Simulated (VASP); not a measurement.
# CaCo2As2: cell size against the level of theory, part 2 of 2

Which functional gives the lattice of CaCo2As2 as experiment finds it, and is a dearer one worth its cost? The start is a computed cell from the Materials Project.

VASP 6.6.1, plane waves and PAW; the level of theory is named at each step.

Still holding for the runs below: The magnetic order is the lowest of the few collinear ones that converged above; longer or canted patterns were not tried.

So far. Step 7 (The orders side by side): The session goes on in the lowest magnetic state found: ferromagnetic. The next one lies 0.8 meV an atom higher. Differences this small don't decide the order on unrelaxed cells. Step 8 (Relaxation with LDA): It ends with a largest force of 0.009 eV/Å and a pressure of -0.06 GPa. The conventional cell has a = 3.903 and c = 10.042 Å. The largest moment is 0.49 μB.

## Step 9: Relaxation with PBEsol

This step: PBEsol, spin-polarised from a ferromagnetic start; plane waves and PAW (Ca_sv, Co, As) (VASP 6.6.1).

PBEsol restores the gradient expansion of exchange and is tuned for the cells of solids.

Contents of INCAR:

```
SYSTEM = CaCo2As2
PREC = Accurate
ENCUT = 520
EDIFF = 1E-06
NELM = 100
ISMEAR = -1
SIGMA = 0.05
LREAL = .FALSE.
ALGO = Normal
GGA = PS
NBANDS = 28
ISPIN = 2
MAGMOM = 0.01 0.58 0.58 0.01 0.01
LASPH = .TRUE.
LMAXMIX = 4
LORBIT = 11
LWAVE = .FALSE.
LCHARG = .FALSE.
KPAR = 8
IBRION = 2
NSW = 60
ISIF = 3
EDIFFG = -0.01
```

Contents of POSCAR:

```
CaCo2As2
1.0
   -2.0043614094      2.0043614094      5.0470084001
    2.0043614094     -2.0043614094      5.0470084001
    2.0043614094      2.0043614094     -5.0470084001
Ca Co As
1 2 2
Direct
    0.0000000000      0.0000000000      0.0000000000
    0.7500000000      0.2500000000      0.5000000000
    0.2500000000      0.7500000000      0.5000000000
    0.3634838400      0.3634838400      0.0000000000
    0.6365161600      0.6365161600      0.0000000000
```

Contents of KPOINTS:

```
Automatic mesh
0
Gamma
8 8 8
0 0 0
```

The projector-augmented-wave data sets are Ca_sv, Co and As (PBE family, release 64).

The run is started by

```sh
$ mpirun -np 8 vasp_std
```

Run time: 8 min. Hardware: 8 MPI ranks of Intel Xeon Platinum 8375C at 2.90GHz (Ice Lake), shared host; peak memory 4.7 GiB.

The PAW data sets were made with PBE, which is usual practice but a small mismatch for other functionals.

Step by step:

```tsv
step	energy less that of the first step (eV)	largest force (eV/Å)	pressure (GPa)	volume (Å³)
1	0.0000	0.1448	-2.25	81.10
2	-0.0132	0.3712	1.47	78.46
3	-0.0158	0.3056	0.39	79.19
4	-0.0224	0.1034	0.19	78.95
5	-0.0232	0.0016	0.12	78.82
6	-0.0233	0.0100	-0.08	78.97
7	-0.0233	0.0070	-0.05	78.92
```

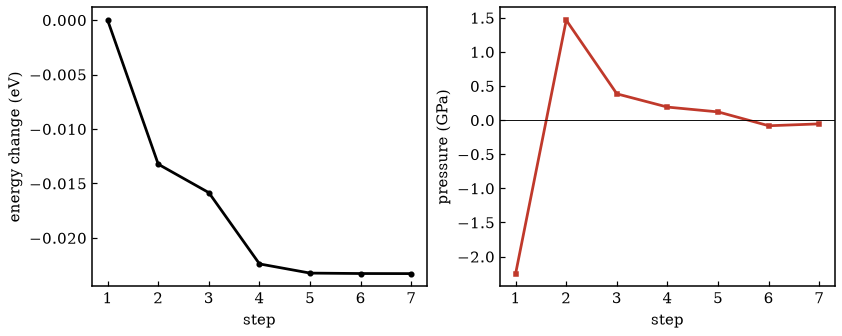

Energy and pressure along the relaxation.

```tsv
conventional cell, symmetrised	before	after	change
a (Å)	4.009	3.957	-1.3 %
b (Å)	4.009	3.957	-1.3 %
c (Å)	10.094	10.080	-0.1 %
volume (Å³/atom)	16.22	15.78	-2.7 %
```

The atoms that moved most (Å, as changes of fractional coordinates times the final cell):

```tsv
atom	dx	dy	dz	length
As4	0.000	0.000	0.029	0.029
As5	0.000	0.000	-0.029	0.029
```

Final coordinates:

```xyz
5
Lattice="-1.9785 1.9785 5.0399 1.9785 -1.9785 5.0399 1.9785 1.9785 -5.0399" Properties=species:S:1:pos:R:3 pbc="T T T"
Ca    0.0000    0.0000    0.0000
Co    0.0000    1.9785    2.5200
Co    1.9785    0.0000    2.5200
As    0.0000    0.0000    3.6924
As    0.0000    0.0000    6.3875
```

Numbers from this step:

```yaml
free_energy_toten: -31.11 eV
energy_at_zero_smearing: -31.10 eV
fermi_energy: 7.401 eV
pressure: -0.05440 GPa
moment_of_the_cell_from_the_last_line_of_the_log: 1.238 μB
scf_cycles_over_all_ionic_steps: 61
```

Spin moment in the PAW sphere by atom:

```tsv
atom	spin moment in the PAW sphere (μB)
Ca1	0.007
Co2	0.607
Co3	0.607
As4	0.005
As5	0.005
```

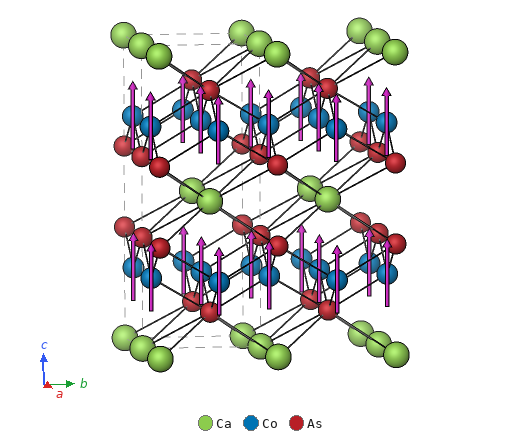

Spin moment in the PAW sphere as arrows, the longest 0.607 μB. Up and down stand for the sign. Arrows give size and sign along the axis of quantisation, drawn up and down the page. 2×2×1 conventional cells are drawn. Some periodic images of atoms are drawn too.

It ends at 15.78 Å³/atom, -2.7 % from the start, with -0.05 GPa left. The conventional cell has a = 3.957 and c = 10.080 Å. The largest moment is 0.61 μB.

## Step 10: Relaxation with r2SCAN

This step: r2SCAN, spin-polarised from a ferromagnetic start; plane waves and PAW (Ca_sv, Co, As) (VASP 6.6.1).

r2SCAN adds the kinetic-energy density, costs more than a GGA and is run with LASPH.

Edit INCAR of step 9 so:

```diff
@@ -9,3 +9,4 @@
 ALGO = Normal
-GGA = PS
+METAGGA = R2SCAN
+LASPH = .TRUE.
 NBANDS = 28
@@ -13,3 +14,2 @@
 MAGMOM = 0.01 0.58 0.58 0.01 0.01
-LASPH = .TRUE.
 LMAXMIX = 4
```

POSCAR is that of step 9.

KPOINTS is that of step 9.

The run is started by

```sh
$ mpirun -np 8 vasp_std
```

Elapsed: 11 min, on 8 MPI ranks; peak memory 4.9 GiB; 85 min of CPU time.

Little changed from the start: no atom moved by 0.005 Å and no cell edge by 0.1 %.

Spin moment in the PAW sphere by atom:

```tsv
atom	spin moment in the PAW sphere (μB)
Ca1	0.004
Co2	0.857
Co3	0.857
As4	0.002
As5	0.002
```

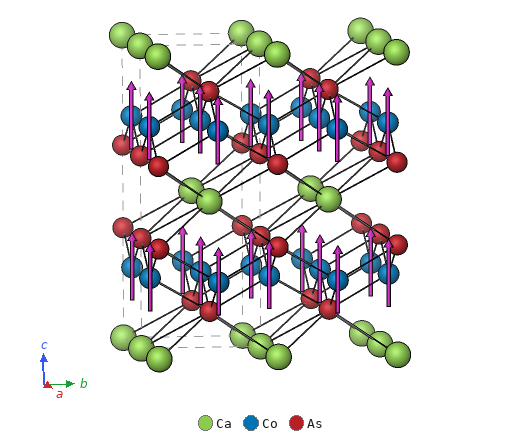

Spin moment in the PAW sphere as arrows, the longest 0.857 μB. Up and down stand for the sign. Arrows give size and sign along the axis of quantisation, drawn up and down the page. 2×2×1 conventional cells are drawn. Some periodic images of atoms are drawn too.

It ends at 16.24 Å³/atom, +0.1 % from the start, with -0.05 GPa left. The conventional cell has a = 4.010 and c = 10.098 Å. The largest moment is 0.86 μB.

## Step 11: Relaxation with r2SCAN + rVV10

This step: r2SCAN with rVV10, spin-polarised from a ferromagnetic start; plane waves and PAW (Ca_sv, Co, As) (VASP 6.6.1).

LUSE_VDW switches on a nonlocal correlation term for dispersion.

Edit INCAR of step 10 so:

```diff
@@ -10,2 +10,6 @@
 METAGGA = R2SCAN
+LUSE_VDW = .TRUE.
+IVDW_NL = 2
+BPARAM = 11.95
+CPARAM = 0.0093
 LASPH = .TRUE.
```

POSCAR is that of step 10.

KPOINTS is that of step 10.

The run is started by

```sh
$ mpirun -np 8 vasp_std
```

It took 38 min on 8 MPI ranks; peak memory 8.1 GiB.

Step by step:

```tsv
step	energy less that of the first step (eV)	largest force (eV/Å)	pressure (GPa)	volume (Å³)
1	0.0000	0.0316	-0.85	81.10
2	-0.0010	0.1246	0.63	80.10
3	-0.0017	0.0896	0.05	80.48
4	-0.0022	0.0403	0.01	80.38
5	-0.0024	0.0225	0.01	80.26
6	-0.0024	0.0013	0.01	80.30
```

```tsv
conventional cell, symmetrised	before	after	change
a (Å)	4.009	3.997	-0.3 %
b (Å)	4.009	3.997	-0.3 %
c (Å)	10.094	10.050	-0.4 %
volume (Å³/atom)	16.22	16.06	-1.0 %
```

Final coordinates:

```xyz
5
Lattice="-1.9987 1.9987 5.0251 1.9987 -1.9987 5.0251 1.9987 1.9987 -5.0251" Properties=species:S:1:pos:R:3 pbc="T T T"
Ca    0.0000    0.0000    0.0000
Co    0.0000    1.9987    2.5125
Co    1.9987    0.0000    2.5125
As    0.0000    0.0000    3.6619
As    0.0000    0.0000    6.3883
```

It ends at 16.06 Å³/atom, -1.0 % from the start, with 0.01 GPa left. The conventional cell has a = 3.997 and c = 10.050 Å. The largest moment is 0.85 μB. Against plain r2SCAN, the dispersion term moves a by -0.3 % and c by -0.5 %.

## Step 12: Relaxation with BLYP + D3(BJ)

This step: BLYP with D3(BJ), spin-polarised from a ferromagnetic start; plane waves and PAW (Ca_sv, Co, As) (VASP 6.6.1).

BLYP comes from molecular chemistry and underbinds dense solids. A dispersion term adds the long-range attraction that semilocal functionals lack. D3 with Becke-Johnson damping keeps a finite attraction at short range.

Contents of INCAR:

```
SYSTEM = CaCo2As2
PREC = Accurate
ENCUT = 520
EDIFF = 1E-06
NELM = 100
ISMEAR = -1
SIGMA = 0.05
LREAL = .FALSE.
ALGO = Normal
GGA = B5
ALDAX = 1
AGGAX = 1
AGGAC = 1
ALDAC = 0
IVDW = 12
VDW_S6 = 1
VDW_S8 = 2.6996
VDW_A1 = 0.4298
VDW_A2 = 4.2359
NBANDS = 28
ISPIN = 2
MAGMOM = 0.01 0.58 0.58 0.01 0.01
LASPH = .TRUE.
LMAXMIX = 4
LORBIT = 11
LWAVE = .FALSE.
LCHARG = .FALSE.
KPAR = 8
IBRION = 2
NSW = 60
ISIF = 3
EDIFFG = -0.01
```

POSCAR is that of step 11.

KPOINTS is that of step 11.

The run is started by

```sh
$ mpirun -np 8 vasp_std
```

The job ended after 13 min (8 MPI ranks; peak memory 4.8 GiB).

It ends at 15.80 Å³/atom, -2.6 % from the start, with -0.05 GPa left. The conventional cell has a = 3.962 and c = 10.069 Å. The largest moment is 0.60 μB.

## Step 13: Relaxation with optB88-vdW

This step: optB88-vdW, spin-polarised from a ferromagnetic start; plane waves and PAW (Ca_sv, Co, As) (VASP 6.6.1).

optB88-vdW pairs nonlocal correlation with a B88-type exchange refitted to the binding of molecular dimers.

Contents of INCAR:

```
SYSTEM = CaCo2As2
PREC = Accurate
ENCUT = 520
EDIFF = 1E-06
NELM = 100
ISMEAR = -1
SIGMA = 0.05
LREAL = .FALSE.
ALGO = Normal
GGA = BO
AGGAC = 0
LUSE_VDW = .TRUE.
PARAM1 = 0.1833333333
PARAM2 = 0.22
LASPH = .TRUE.
NBANDS = 28
ISPIN = 2
MAGMOM = 0.01 0.58 0.58 0.01 0.01
LMAXMIX = 4
LORBIT = 11
LWAVE = .FALSE.
LCHARG = .FALSE.
KPAR = 8
IBRION = 2
NSW = 60
ISIF = 3
EDIFFG = -0.01
```

POSCAR is that of step 12.

KPOINTS is that of step 12.

The run is started by

```sh
$ mpirun -np 8 vasp_std
```

It took 35 min on 8 MPI ranks; peak memory 8.9 GiB.

It ends at 16.56 Å³/atom, +2.1 % from the start, with 0.00 GPa left. The conventional cell has a = 4.004 and c = 10.329 Å. The largest moment is 0.61 μB.

## Step 14: Relaxation with AM05

This step: AM05, spin-polarised from a ferromagnetic start; plane waves and PAW (Ca_sv, Co, As) (VASP 6.6.1).

AM05 is built from the electron gas and the surface model, and does well on lattice constants.

Edit INCAR of step 13 so:

```diff
@@ -9,8 +9,3 @@
 ALGO = Normal
-GGA = BO
-AGGAC = 0
-LUSE_VDW = .TRUE.
-PARAM1 = 0.1833333333
-PARAM2 = 0.22
-LASPH = .TRUE.
+GGA = AM
 NBANDS = 28
@@ -18,2 +13,3 @@
 MAGMOM = 0.01 0.58 0.58 0.01 0.01
+LASPH = .TRUE.
 LMAXMIX = 4
```

POSCAR is that of step 13.

KPOINTS is that of step 13.

The run is started by

```sh
$ mpirun -np 8 vasp_std
```

Elapsed: 6.8 min, on 8 MPI ranks; peak memory 4.7 GiB.

It ends at 15.72 Å³/atom, -3.1 % from the start, with 0.00 GPa left. The conventional cell has a = 3.946 and c = 10.098 Å. The largest moment is 0.59 μB.

## Step 15: The cells as a table

This step: relaxed cells at several levels; plane waves and PAW (VASP 6.6.1).

No new run; the numbers come from the runs before.

Lengths are those of the conventional cell; cost is the wall time of each run, as given at its step, times its ranks, without the set-up around it. Results by level, by row:

```tsv
level	volume (Å³/atom)	change from the start (%)	a (Å)	c (Å)	largest site moment (μB)	cost (core minutes)
LDA	15.3	-5.7	3.903	10.04	0.491	76.1
PBEsol	15.78	-2.7	3.957	10.08	0.607	64.3
r2SCAN	16.24	0.1	4.01	10.1	0.857	85.6
r2SCAN + rVV10	16.06	-1	3.997	10.05	0.848	303
BLYP + D3(BJ)	15.8	-2.6	3.962	10.07	0.603	105
optB88-vdW	16.56	2.1	4.004	10.33	0.609	279
AM05	15.72	-3.1	3.946	10.1	0.586	54.4
```

## Step 16: What came out

| Quantity | Value |
| --- | --- |
| volume, LDA | 15.30 Å³/atom |
| volume, PBEsol | 15.78 Å³/atom |
| volume, r2SCAN | 16.24 Å³/atom |
| volume, r2SCAN + rVV10 | 16.06 Å³/atom |
| volume, BLYP + D3(BJ) | 15.80 Å³/atom |
| volume, optB88-vdW | 16.56 Å³/atom |
| volume, AM05 | 15.72 Å³/atom |

For CaCo2As2 the levels give volumes between 15.30 Å³/atom (LDA) and 16.56 Å³/atom (optB88-vdW), a spread of 8.2 %, while the cost of the finished runs spans a factor of 5.6. Only c has a measured value here, so the levels are not ranked on the whole cell. The costs hold the number of ionic steps as well as the price of the functional. Adding rVV10 to r2SCAN changes the volume by -1.1 % (a by -0.3 % and c by -0.5 %). Within 0.02 Å all end in space group I4/mmm; the runs can't lower the symmetry of the start. Only a few collinear orders were tried, on the cell as listed. The largest site moment differs between levels, from 0.49 μB (LDA) to 0.86 μB (r2SCAN); larger moments and larger volumes go together in magnets, so the two can't be judged apart. Each is a single relaxation on the plane waves of the start cell, so larger changes of volume carry a basis-set error that was not tested here.

Calculation against experiment:

| quantity | measured | LDA | PBEsol | r2SCAN | r2SCAN + rVV10 | BLYP + D3(BJ) | optB88-vdW | AM05 |
| --- | --- | --- | --- | --- | --- | --- | --- | --- |
| lattice constant c (Å) | 10.2732 | 10.042 (-2.2 %) | 10.080 (-1.9 %) | 10.098 (-1.7 %) | 10.050 (-2.2 %) | 10.069 (-2.0 %) | 10.329 (+0.5 %) | 10.098 (-1.7 %) |

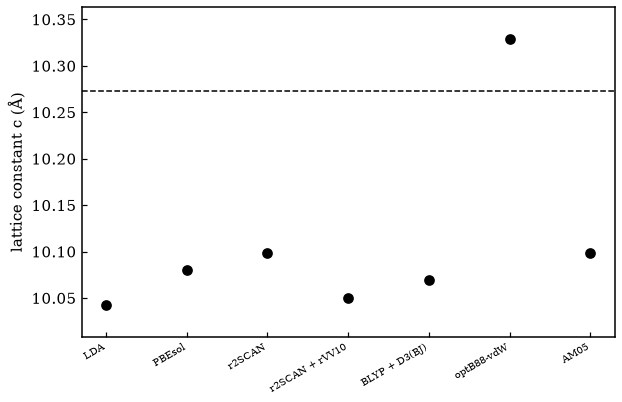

The lattice constant c by level; the dashed line is the measured value.

Measured values from arxiv:1306.5222 (2013).

How well it matches: For the lattice constant c, of the levels listed nearest comes optB88-vdW (+0.5 %) and farthest LDA (-2.2 %). The order used is the lowest of the few tried and need not be that of the sample, so the match is not graded. For lattice constants the calculation has a static lattice, without zero-point motion or thermal expansion.

[Lines on the potential files, build, host, timing and source positions are cut from VASP's logs without a mark.]

[Logs are printed without paths, hosts, clocks, repeated set-up lines and the standing remarks that a program may print on its own settings, such as how far it seeks lower states.]

[Hosts, paths, dates, database ids (printed as entryN), source tags and the programs' standing remarks are cut or masked in the printed files.]

[A measured line is paired with the nearest computed mode of its activity, which favours agreement.]

[In band tables of VASP the shares of atoms and orbitals are scaled to a sum of 1 inside the atoms' spheres.]
